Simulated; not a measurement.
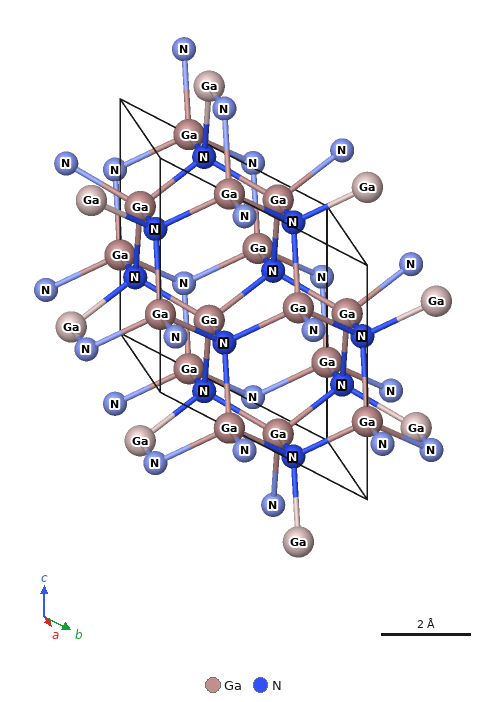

*The structure as given in the input (ball-and-stick view of the cell of the calculation, seen slightly off an axis; neighbours outside the cell are drawn fainter). An atom can appear more than once, as a periodic image.*

GaN: single-point calculation

The run: single-point calculation of GaN (P6₃mc, 12 atoms in the cell). Method and program: DFT r2SCAN, scalar-relativistic, plane waves, PAW, no spin polarisation.

The structure derives from a Materials Project entry. It belongs to a series of runs on one base structure; here: band edges sought over the zone.

Output:
```
Engine: dft, aarch64-unknown-linux-gnu
Pseudopotentials: kind: paw
Pseudopotential: Ga, paw, valence charge 13, recommended cutoff 500 eV (meta_gga), Ga.paw
Pseudopotential: N, paw, valence charge 5, recommended cutoff 500 eV (meta_gga), N.paw
Functional definition: r2SCAN
  parameter k0 = 0.174
  parameter k1 = 0.065
  parameter a1 = 4.9479
  exchange = r2scan_x(k0 = k0, k1 = k1, a1 = a1)
  correlation = r2scan_c
Crystal: 12 atoms, lattice volume = 136.453 Å³
Basis set: ecut = 500 eV, 3457 PW (Γ), exchange–correlation on 160×180×180 points (64 copies of the dense FFT grid, shifted against one another)
Bands: 66, of which v1, the nominal top of the filled ones, is band 54 counted from 1 (53 counted from 0)
Symmetry: 36 space group operations
Space group: P63mc (ITA 186), of the structure as read, at distance tolerance 5.1e-5 Å
k-points: 28 of 216 (time reversal used)
Non-local potential: Ga, projectors of the file, l = 0: 2, l = 1: 2, l = 2: 3, l = 3: 1
Non-local potential: N, projectors of the file, l = 0: 2, l = 1: 2, l = 2: 1
PAW form: soft (Blöchl's): semilocal exchange-correlation on the pseudo side does not see the compensation charge
PAW frozen core: Ga, regenerated for the run's functional (the file was generated under x = pbe(κ = 0.804, μ = 0.2195149727645171), c = pbe(β = 0.06672455060314922))
PAW frozen core: N, regenerated for the run's functional (the file was generated under x = pbe(κ = 0.804, μ = 0.2195149727645171), c = pbe(β = 0.06672455060314922))
PAW one-centre angular grid: Ga, 590 points (default); XC on 160 Gauss nodes
PAW one-centre angular grid: N, 302 points (default); XC on 160 Gauss nodes
Initial density: read from a saved state, or passed on in memory by an earlier SCF of this step, an earlier step, the calling program or the single point that the run made first
Initial wavefunctions: pseudopotential atomic-orbital guess
Functional: x = r2scan, c = r2scan; τ floored in thin density (d = 2e-4 eV/Å³)
iter 1 solved again at ethr=2.13e-8 eV; its pass at ethr=3.10e-3 eV (dr2=2.30e-5 eV) is discarded
SCF iter   1: F=—  HF=-25058.323353 eV  |F-HF|=—  |Δ(HF+E_count)|=         —  Δρ=4.27e-7  dr2=2.13e-10  dr2_τ=1.19e-11  ethr=2.13e-8  ⟨swp⟩=3.1  Hψ=11990  notcnv=0
eigensolver tolerance schedule: the retry pair's looser diagonalisation over-reported the residual by 107887.45 of it (diagonalisation noise at 2.88 of the residual, at the tolerance the schedule requests for it); recorded, not acted on — ethr = c·dr2/N_el stays at c = 1.0e-1
preconditioner: auto → Resta (q_TF=auto, 2.624 Å⁻¹)  ε∞=4.6  [insulator: Δε(μ)=2.351 eV  Ē_g=17.526 eV  σ=0.020 eV  W_gap=1.00  n_scr=40 (ndim 8)  ℏωp=33.0 eV  f_vac=0.010  D(μ)=0.00/eV (n_scr^D=0)  ε∞_Penn≈4.6]
SCF iter   2: F=-25058.323353 eV  HF=-25058.323353 eV  |F-HF|=8.73e-11  |Δ(HF+E_count)|=   1.33e-8  Δρ=3.12e-7  dr2=1.08e-10  dr2_τ=2.57e-12  ethr=1.00e-12  ⟨swp⟩=6.6  Hψ=6286  notcnv=0
SCF 1 converged in 2 iterations: F = -25058.323353 eV  dr2 = 1.08e-10
  greatest PAW one-centre occupation: 0.995 electrons in one spin orbital (limit 2), on the Ga atom at site 5 (counted from 0), in its partial waves of l = 2
NSCF: frozen V_eff on 28 k-points
NSCF: frozen V_eff on 28 k-points
NSCF: frozen V_eff on 28 k-points
NSCF: frozen V_eff on 4 k-points
NSCF: frozen V_eff on 3 k-points
NSCF: frozen V_eff on 3 k-points
NSCF: frozen V_eff on 3 k-points
NSCF: frozen V_eff on 3 k-points
NSCF: frozen V_eff on 3 k-points
NSCF: frozen V_eff on 3 k-points
SCF converged after 2 iterations
Free energy (F): -25058.323353 eV
Harris-Foulkes:  -25058.323353 eV  (|F-HF|=8.73e-11)
Internal energy: -25058.323353 eV  (E = F + TS)
E sigma→0 (E₀):  -25058.323353 eV
Fermi energy:    10.662151 eV
--- Per-component energies (eV) ---
  E_band       = -88.951938
  E_kinetic    = 1483.103215
  E_local      = -11712.063838  (includes V_loc(G=0)·N_el)
  E_nonlocal   = 2858.937021
  E_hartree    = 5405.287967
  E_xc         = -730.647235
  E_vxc        = -861.797296  (∫ρ·V_xc dr)
  E_paw        = -12824.317650  (= ΣΔE_a)
  E_vpaw       = -2714.752294  (= ΣTr[D̂ρ^β])
  E_aug_tail   = -0.000136  (compensation charges beyond the density's cutoff)
  E_vtau       = 47.045441  (kinetic-family band-sum trace: ∫τ·v_τ [+ j·A + Jᵃ·Aᵃ] dr)
  E_ewald      = -9534.526890
  E_core_change = -4.095807  (= ΣΔE_core)
  E_smearing   = -0.000000  (= −TS)
  E_closure    = 0.000000  (closes the sum)
  Σ components = -25058.323353   (vs F -25058.323353, Δ=0.00e0)
--- Forces (eV/Å), atoms counted from 1 ---
  atom   1  Ga    -0.00000000     0.00000000     0.00050819
  atom   2  Ga    -0.00000000     0.00000000     0.00050819
  atom   3  Ga    -0.00000000     0.00000000     0.00050819
  atom   4  Ga     0.00000000    -0.00000000     0.00050819
  atom   5  Ga     0.00000000    -0.00000000     0.00050819
  atom   6  Ga     0.00000000    -0.00000000     0.00050819
  atom   7  N     -0.00000000    -0.00000000    -0.00049038
  atom   8  N     -0.00000000    -0.00000000    -0.00049038
  atom   9  N     -0.00000000    -0.00000000    -0.00049038
  atom  10  N      0.00000000     0.00000000    -0.00049038
  atom  11  N      0.00000000     0.00000000    -0.00049038
  atom  12  N      0.00000000     0.00000000    -0.00049038
  max |Σ_I F_I| component: 1.07e-4 eV/Å
--- Stress (GPa, compression-positive) ---
        0.004126       0.000000      -0.000000
        0.000000       0.004126      -0.000000
       -0.000000      -0.000000       0.001774
  P = ⅓ Tr σ = 0.0033 GPa (0.033 kbar)
--- Band table (eV; the first three rows and the last of 28) ---
  k-point 0: bands = ["-7.3242", "-6.3458", "-6.2022", "-6.2022", "-6.2022", "-6.2022", "-4.4041", "-4.3888", "-4.3888", "-4.3784", "-4.3784", "-4.3215", "-4.3215", "-4.1719", "-4.1719", "-4.1719", "-4.1719", "-4.1475", "-4.1475", "-4.1245", "-4.1245", "-4.1245", "-4.1245", "-4.1091", "-4.1091", "-4.0789", "-4.0789", "-4.0314", "-4.0314", "-4.0118", "-4.0118", "-2.8747", "-2.4696", "-2.4696", "-2.4696", "-2.4696", "2.2942", "4.0677", "4.0677", "4.0677", "4.0677", "4.0728", "4.0728", "6.4390", "6.4390", "6.4390", "6.4390", "6.6831", "6.6831", "8.4192", "8.4192", "9.4507", "9.4866", "9.4866", "11.8376", "14.3212", "15.0921", "15.0921", "18.0379", "18.0379", "18.0379", "18.0379", "18.5536", "18.5536", "19.4576", "20.0866"]
  k-point 1: bands = ["-7.2336", "-6.3200", "-6.2836", "-6.2675", "-6.1659", "-6.1643", "-4.3948", "-4.3751", "-4.3693", "-4.3674", "-4.3573", "-4.3110", "-4.3017", "-4.2347", "-4.2174", "-4.1656", "-4.1531", "-4.1501", "-4.1444", "-4.1374", "-4.1366", "-4.1164", "-4.1162", "-4.1147", "-4.1102", "-4.0613", "-4.0606", "-4.0271", "-4.0270", "-4.0210", "-4.0095", "-2.8757", "-2.8145", "-2.7205", "-2.3657", "-2.2663", "2.4298", "3.4259", "3.7502", "4.0017", "4.2304", "4.7980", "4.9471", "5.6951", "5.9133", "6.9172", "7.0134", "7.1255", "7.1535", "7.7730", "8.1677", "8.7528", "9.3573", "9.3850", "12.5502", "14.8983", "15.3361", "15.3764", "17.2776", "17.3249", "17.5425", "18.1431", "18.2216", "18.5618", "19.2036", "19.3809"]
  k-point 2: bands = ["-6.9930", "-6.4405", "-6.3322", "-6.2589", "-6.1631", "-6.1536", "-4.3603", "-4.3493", "-4.3468", "-4.3393", "-4.2939", "-4.2801", "-4.2797", "-4.2661", "-4.2179", "-4.1967", "-4.1757", "-4.1684", "-4.1530", "-4.1517", "-4.1333", "-4.1209", "-4.1102", "-4.1079", "-4.1037", "-4.0581", "-4.0572", "-4.0333", "-4.0243", "-4.0021", "-3.9963", "-3.4437", "-2.9034", "-2.6496", "-2.4332", "-2.2533", "2.8163", "3.0390", "3.6614", "4.1517", "4.6229", "5.0662", "5.2532", "5.9848", "6.1627", "6.4898", "7.0667", "7.1801", "7.6963", "7.9065", "7.9208", "7.9845", "9.0283", "9.0661", "13.7330", "15.7659", "15.8860", "16.0336", "16.1549", "16.1970", "16.2447", "17.7543", "17.8963", "18.3430", "18.3875", "18.7896"]
  k-point 27: bands = ["-6.3090", "-6.3090", "-6.3090", "-6.3090", "-6.3090", "-6.3090", "-4.3135", "-4.3135", "-4.3135", "-4.3135", "-4.3135", "-4.3135", "-4.2347", "-4.2347", "-4.2347", "-4.2347", "-4.2347", "-4.2347", "-4.1215", "-4.1215", "-4.1215", "-4.1215", "-4.1215", "-4.1215", "-4.0352", "-4.0352", "-4.0352", "-4.0352", "-4.0352", "-4.0352", "-3.2669", "-3.2669", "-3.2669", "-3.2669", "-3.2669", "-3.2669", "3.9041", "3.9041", "3.9041", "3.9041", "3.9041", "3.9041", "7.3484", "7.3484", "7.3484", "7.3484", "7.3484", "7.3484", "7.8075", "7.8075", "7.8075", "7.8075", "7.8075", "7.8075", "14.8823", "14.8823", "14.8823", "14.8823", "14.8823", "14.8823", "17.9744", "17.9744", "17.9744", "17.9744", "17.9744", "17.9744"]
```

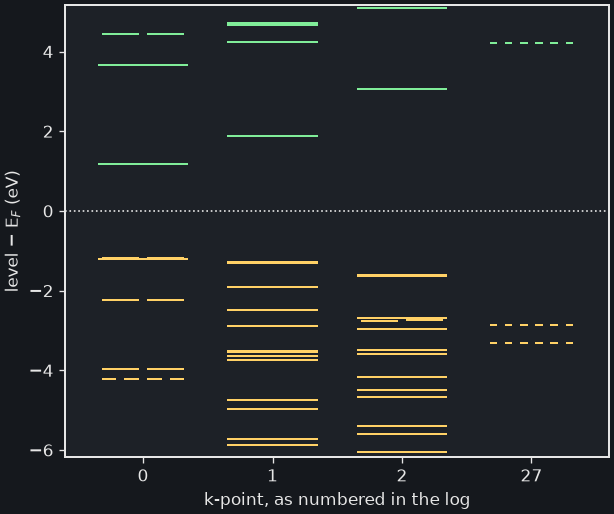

*Kohn–Sham levels near the Fermi level (dotted) at the few k-points that the log prints; levels within 0.02 eV of each other stand side by side.*

Among these points the highest filled and lowest empty levels are 2.35 eV apart, which is the gap on the mesh.

This output came from the following input.

Input file:
```yaml
crystal:
  lattice:
    - [0.0, 0.0, 5.183582928]
    - [0.0, 5.5132855655, 0.0]
    - [-4.7746453581, -2.7566427828, 0.0]
  atoms:
    - { symbol: Ga, position: [0.4991072757, 0.3333333333, 0.3333333333] }
    - { symbol: Ga, position: [0.4991072757, 1.0, 0.6666666667] }
    - { symbol: Ga, position: [0.4991072757, 0.6666666667, 1.0] }
    - { symbol: Ga, position: [0.9991072757, 0.6666666667, 0.6666666667] }
    - { symbol: Ga, position: [0.9991072757, 0.3333333333, 1.0] }
    - { symbol: Ga, position: [0.9991072757, 1.0, 0.3333333333] }
    - { symbol: "N", position: [0.8758927243, 0.3333333333, 0.3333333333] }
    - { symbol: "N", position: [0.8758927243, 1.0, 0.6666666667] }
    - { symbol: "N", position: [0.8758927243, 0.6666666667, 1.0] }
    - { symbol: "N", position: [0.3758927243, 0.6666666667, 0.6666666667] }
    - { symbol: "N", position: [0.3758927243, 0.3333333333, 1.0] }
    - { symbol: "N", position: [0.3758927243, 1.0, 0.3333333333] }
basis:
  ecutwfc: 500
kpoints:
  mp_grid: { grid: [6, 6, 6] }
  band_path: { path: [VBM, CBM], npoints: 2 }
hamiltonian:
  xc: r2scan
scf:
  occupations: { method: gaussian, width: 0.02 }
output:
  forces: true
  stress: true
  eigenvalues: true
checkpoint:
  read: start.run
  write: ck
  compress: false
  write_wavefunctions: false
  write_every: 100000
```

Run as:
```bash
dft run input.yaml --threads 2 --pin off --max-ram 5120MiB --backend cpu --events-out ev --progress --plain --runs-dir out
```

Results in brief:

| quantity | value |
| --- | --- |
| outcome | converged |
| space group (tolerance 0.01 Å) | P6₃mc (186) |
| electrons treated | 108 |
| free energy | −25058.3234 eV |
| Fermi energy | 10.662 eV |
| gap on the k-point mesh | 2.35 eV |
| gap on the band path | 2.35 eV |
| pressure | 0.00 GPa |
| largest force (length of the vector) | 0.001 eV/Å |
| hardware | 2 threads of Arm Neoverse V2, 24 GiB of memory available, shared host |
| wall time | 59 s (CPU time 1.9 min) |
| peak memory | 0.74 GiB |
